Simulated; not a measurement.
# Relaxation around an H interstitial in ZnSe

An H interstitial in ZnSe, a crystal with space group F4̄3m: charge state +1, in a supercell of 55 atoms. The atoms were relaxed with PBE.

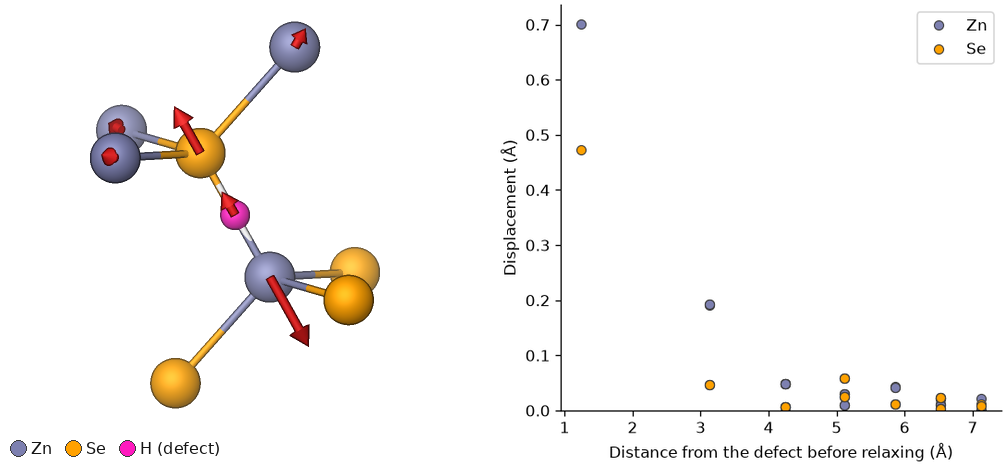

Left: the surroundings of the defect before relaxing, with arrows 2 times as long as the displacements. Right: how far each other atom moves.

The nearest neighbours of the H atom are one Zn and one Se. Their distance from it grows from 1.24 to 1.83 Å on average. They don't all do so alike: afterwards they lie between 1.47 and 2.18 Å away. H itself leaves the site's centre by 0.24 Å. The largest displacement of another atom is 0.70 Å; beyond 6.1 Å, half the shortest distance between a defect and its periodic image, no atom moves by more than 0.03 Å.

Run time: 2.2 min on 4 threads of Arm Neoverse V1, shared host (relaxation of atoms, PBE, Zn27HSe27, 55 atoms, charge +1, k-mesh 1×1×1, cutoff 420 eV).
